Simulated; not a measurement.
# Atoms in BeF₂

BeF₂ (space group I4̄3m, No. 217), with a = 8.195 Å. Cell and atoms were relaxed with LDA.

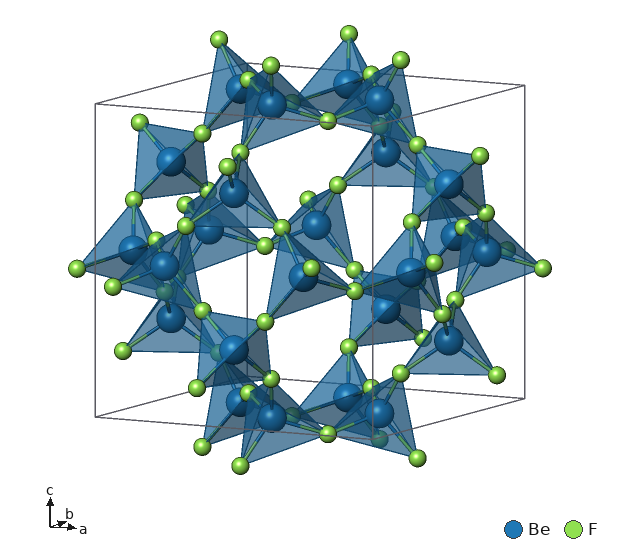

The Be atoms sit inside the shaded polyhedra. The frame is the conventional cell. Atoms beyond the cell are drawn where they complete the neighbours of those inside.

Each Be has four F neighbours, 1.53 Å away, at the corners of a regular tetrahedron. The BeF₄ tetrahedra share corners with one another. Each F is bound to two Be. Taken together, the bonds run through the whole crystal in three dimensions.

With 12 formula units in a cell of 550.4 Å³ the density is 1.70 g/cm³. The structure is taken as given: this run doesn't tell whether it is the form that the compound takes at room conditions.

Measured cost: 76 s on 1 thread of Intel Xeon Platinum 8488C (Sapphire Rapids), shared host (cell relaxation, LDA, BeF2, 18 atoms, k-mesh 5×5×5, cutoff 420 eV).
